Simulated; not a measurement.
## Single-point calculation, with input and output: InSb

- system: InSb (Imm2, 2 atoms in the cell)
- method: DFT PBEsol, scalar-relativistic, plane waves, PAW, PAW set soft_1, no spin polarisation

The structure derives from a Materials Project entry. Figures and captions count atoms from 1; the log counts them from 0 in places.

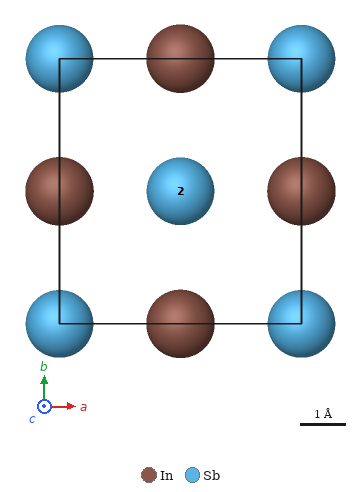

The structure as given in the input (spheres-only view of the cell 2 times as large as that of the calculation, set on its symmetry axes, along the c axis; atoms are numbered from 1 in the order of the input). An atom can appear more than once, as a periodic image.

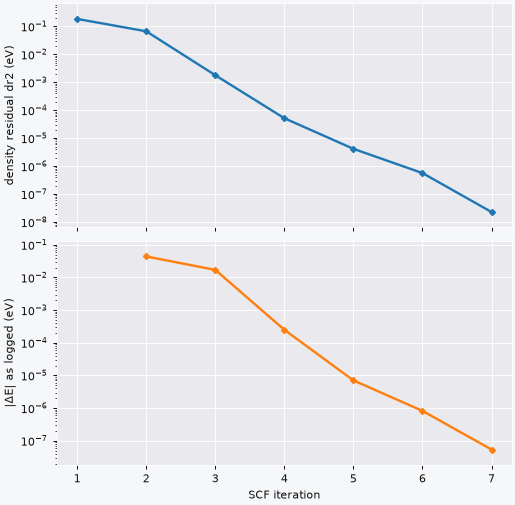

Convergence of the self-consistent field: density residual dr2 and size of the energy change against the SCF iteration. The residual falls at every step.

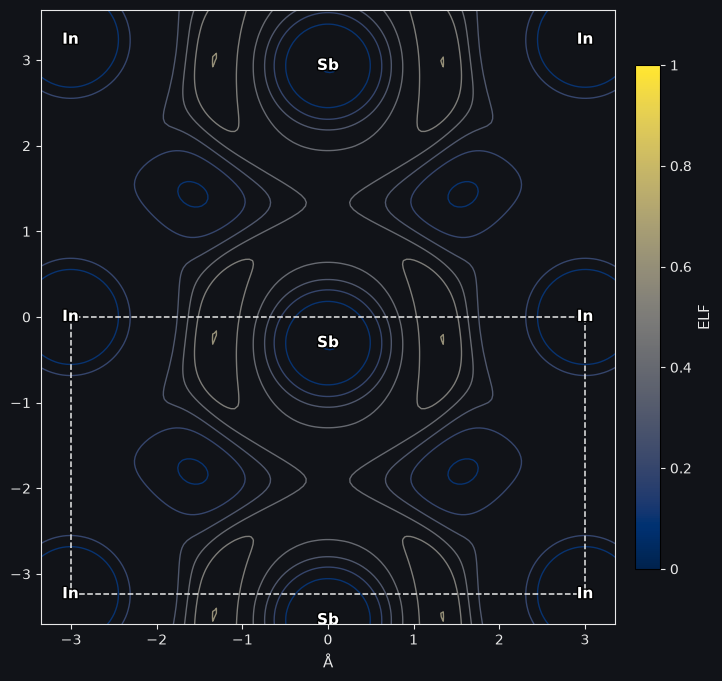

ELF on the (100) plane of the conventional cell. The section cuts through In and Sb sites. In–Sb (3.02 Å): the ELF peaks at about 0.60 between the atoms. Core electrons are frozen (PAW), so the fields are smoothed inside the atomic spheres.

The input that produced these results follows, with the program's output.

**The input**
```yaml
crystal:
  lattice:
    - [-2.7410516438, 3.0040453387, 1.6184077718]
    - [2.7410516438, -3.0040453387, 1.6184077718]
    - [2.7410516438, 3.0040453387, -1.6184077718]
  atoms:
    - { symbol: In, position: [0.6731043627, 0.1731043627, 0.5] }
    - { symbol: Sb, position: [0.0788879034, 0.0788879034, 0.0] }
basis:
  ecutwfc: 420
kpoints:
  mp_grid: { grid: [16, 16, 16] }
hamiltonian:
  xc: pbesol
  pseudopotentials: { kind: paw, paw: { folder: soft_1 } }
scf:
  occupations: { method: gaussian, width: 0.15 }
output:
  forces: true
  stress: true
  eigenvalues: true
  write_density: true
  write_potential: true
  elf: true
  volumetric_format: npy
```

Run as:
```bash
dft run input.yaml --threads 2 --pin off --max-ram 4096MiB --backend cpu --events-out ev --progress --plain --runs-dir out
```

**The program's output**
```
Warning: [file] the record states the generating functional pbe (its physics header spells it `PBE`), which answers neither for hamiltonian.xc's functional nor for the pbesol family's — results may be inconsistent (PPs are generated against a specific XC)
Warning: [file] the record states the generating functional pbe (its physics header spells it `PBE`), which answers neither for hamiltonian.xc's functional nor for the pbesol family's — results may be inconsistent (PPs are generated against a specific XC)
Engine: dft, aarch64-unknown-linux-gnu
Pseudopotentials: kind: paw
Pseudopotential: In, paw, valence charge 13, recommended cutoff 420 eV (normal), [file]
Pseudopotential: Sb, paw, valence charge 15, recommended cutoff 420 eV (normal), [file]
Functional definition: PBEsol
  exchange = pbesol_x
  correlation = pbesol_c
Crystal: 2 atoms, lattice volume = 53.305 Å³
Basis set: ecut = 420 eV, 1059 PW (Γ), exchange–correlation on 60×60×60 points (8 copies of the dense FFT grid, shifted against one another)
Bands: 18, of which v1, the nominal top of the filled ones, is band 14 counted from 1 (13 counted from 0)
Symmetry: 4 space group operations
Space group: Imm2 (ITA 44), of the structure as read, at distance tolerance 3.8e-5 Å
k-points: 621 of 4096 (time reversal used)
Non-local potential: In, projectors of the file, l = 0: 2, l = 1: 2, l = 2: 2, l = 3: 1
Non-local potential: Sb, projectors of the file, l = 0: 2, l = 1: 2, l = 2: 2, l = 3: 1
PAW form: soft (Blöchl's): semilocal exchange-correlation on the pseudo side does not see the compensation charge
PAW frozen core: In, regenerated for the run's functional, and the local potential with it (the file was generated under x = pbe(κ = 0.804, μ = 0.2195149727645171), c = pbe(β = 0.06672455060314922))
PAW frozen core: Sb, regenerated for the run's functional, and the local potential with it (the file was generated under x = pbe(κ = 0.804, μ = 0.2195149727645171), c = pbe(β = 0.06672455060314922))
PAW one-centre angular grid: In, 590 points (default); XC on 64 Gauss nodes
PAW one-centre angular grid: Sb, 590 points (default); XC on 64 Gauss nodes
Initial density: superposition of atomic densities (chi_scale 0.1, normalization cell, long waves kept (reshape's long-wave potential 0.00 eV rms))
Initial wavefunctions: pseudopotential atomic-orbital guess
Functional: x = pbesol(κ = 0.804, μ = 0.12345679012345678), c = pbesol(β = 0.046)
SCF iter   1: F=—  HF=-11933.726810 eV  |F-HF|=—  |Δ(HF+E_count)|=         —  Δρ=1.73e-2  dr2=1.85e-1  ethr=3.10e-3  ⟨swp⟩=5.8  Hψ=57728  notcnv=0
preconditioner: auto → Kerker (q_TF=auto, 2.451 Å⁻¹)  [metal: Δε(μ)=0.023 eV  Ē_g=14.025 eV  σ=0.150 eV  W_gap=0.09  n_scr=16 (ndim 8)  ℏωp=21.6 eV  f_vac=0.000  D(μ)=0.76/eV (n_scr^D=4)]
SCF iter   2: F=—  HF=-11933.682676 eV  |F-HF|=—  |Δ(HF+E_count)|=   4.41e-2  Δρ=1.06e-2  dr2=6.67e-2  ethr=6.60e-4  ⟨swp⟩=2.0  Hψ=17537  notcnv=0  defer=17
SCF iter   3: F=—  HF=-11933.665623 eV  |F-HF|=—  |Δ(HF+E_count)|=   1.71e-2  Δρ=1.79e-3  dr2=1.79e-3  ethr=2.38e-4  ⟨swp⟩=2.9  Hψ=19851  notcnv=0  defer=17
SCF iter   4: F=—  HF=-11933.665373 eV  |F-HF|=—  |Δ(HF+E_count)|=   2.50e-4  Δρ=3.30e-4  dr2=5.18e-5  ethr=6.40e-6  ⟨swp⟩=2.2  Hψ=15275  notcnv=0  defer=17
SCF iter   5: F=—  HF=-11933.665380 eV  |F-HF|=—  |Δ(HF+E_count)|=   7.04e-6  Δρ=8.95e-5  dr2=4.17e-6  ethr=1.85e-7  ⟨swp⟩=2.2  Hψ=16322  notcnv=0  defer=50
SCF iter   6: F=—  HF=-11933.665379 eV  |F-HF|=—  |Δ(HF+E_count)|=   8.21e-7  Δρ=2.66e-5  dr2=5.66e-7  ethr=1.49e-8  ⟨swp⟩=2.0  Hψ=16178  notcnv=0  defer=50
SCF iter   7: F=-11933.665379 eV  HF=-11933.665379 eV  |F-HF|=7.22e-9  |Δ(HF+E_count)|=   5.37e-8  Δρ=5.11e-6  dr2=2.29e-8  ethr=3.57e-10  ⟨swp⟩=11.4  Hψ=90694  notcnv=0
SCF 1 converged in 7 iterations: F = -11933.665379 eV  dr2 = 2.29e-8
  Residual-converged pass: ⟨swp⟩=1.0  Hψ=13663  notcnv=0  max |occ|·‖R‖ = 7.1e-9 eV (tolerance 1.0e-8 eV)  dr2=2.29e-8  dr2_onsite=1.50e-9  max |Δocc| = 7.7e-10
  greatest PAW one-centre occupation: 0.996 electrons in one spin orbital (limit 2), on the Sb atom at site 1 (counted from 0), in its partial waves of l = 2
SCF converged after 7 iterations
Free energy (F): -11933.665379 eV
Harris-Foulkes:  -11933.665379 eV  (|F-HF|=7.22e-9)
Internal energy: -11933.657019 eV  (E = F + TS)
E sigma→0 (E₀):  -11933.661199 eV
Entropy (-TS):   -0.008360 eV (-4.180 meV/atom)
Fermi energy:    10.761274 eV
--- Per-component energies (eV) ---
  E_band       = -170.575827
  E_kinetic    = 381.183082
  E_local      = -2504.338275  (includes V_loc(G=0)·N_el)
  E_nonlocal   = 719.663498
  E_hartree    = 1023.198652
  E_xc         = -240.868043
  E_vxc        = -181.576079  (∫ρ·V_xc dr)
  E_paw        = -8604.017160  (= ΣΔE_a)
  E_vpaw       = -631.904239  (= ΣTr[D̂ρ^β])
  E_aug_tail   = 0.000261  (compensation charges beyond the density's cutoff)
  E_ewald      = -2709.046792
  E_core_change = 0.567759  (= ΣΔE_core)
  E_smearing   = -0.008360  (= −TS)
  E_closure    = 0.000000  (closes the sum)
  Σ components = -11933.665379   (vs F -11933.665379, Δ=0.00e0)
--- Forces (eV/Å), atoms counted from 1 ---
  atom   1  In     0.00000000     0.00000000    -0.04261031
  atom   2  Sb     0.00000000    -0.00000000     0.04261210
  max |Σ_I F_I| component: 1.79e-6 eV/Å
--- Stress (GPa, compression-positive) ---
        1.027709       0.000000      -0.000000
        0.000000      -0.680792      -0.000000
       -0.000000      -0.000000       0.019091
  P = ⅓ Tr σ = 0.1220 GPa (1.220 kbar)
--- Band table (eV; the first three rows and the last of 621) ---
  k-point 0: bands = ["-18.1894", "-18.1181", "-18.0921", "-18.0912", "-18.0855", "-3.9798", "-3.7633", "-3.7583", "-3.6873", "-3.6556", "-0.9269", "7.8807", "8.4354", "9.0400", "14.0854", "15.0491", "16.5171", "18.5050"]
  k-point 1: bands = ["-18.1894", "-18.1181", "-18.0920", "-18.0912", "-18.0853", "-3.9794", "-3.7622", "-3.7600", "-3.6872", "-3.6553", "-0.8962", "7.3275", "8.7298", "9.2821", "14.2322", "15.0260", "16.2827", "18.2794"]
  k-point 2: bands = ["-18.1894", "-18.1180", "-18.0919", "-18.0912", "-18.0848", "-3.9783", "-3.7651", "-3.7591", "-3.6871", "-3.6546", "-0.8049", "6.5215", "8.9264", "9.8474", "14.6295", "14.9581", "15.7796", "17.7528"]
  k-point 620: bands = ["-18.1893", "-18.1166", "-18.0943", "-18.0902", "-18.0772", "-3.9795", "-3.9256", "-3.6927", "-3.6760", "-3.6416", "1.4037", "5.4100", "5.7672", "6.0285", "13.5318", "17.0131", "19.8264", "20.9080"]
```

**Key numbers**

| quantity | value |
| --- | --- |
| outcome | converged |
| space group (tolerance 0.01 Å) | Imm2 (44) |
| electrons treated | 28 |
| free energy | −11933.6654 eV |
| Fermi energy | 10.761 eV |
| gap on the k-point mesh | none (metallic) |
| pressure | 0.12 GPa |
| largest force (length of the vector) | 0.043 eV/Å |
| hardware | 2 threads of Arm Neoverse N1, 98 GiB of memory available, shared host |
| wall time | 70 s (CPU time 2.3 min) |
| peak memory | 0.8 GiB |

**Remarks**

Warnings of the run: the PAW datasets were made with another functional.
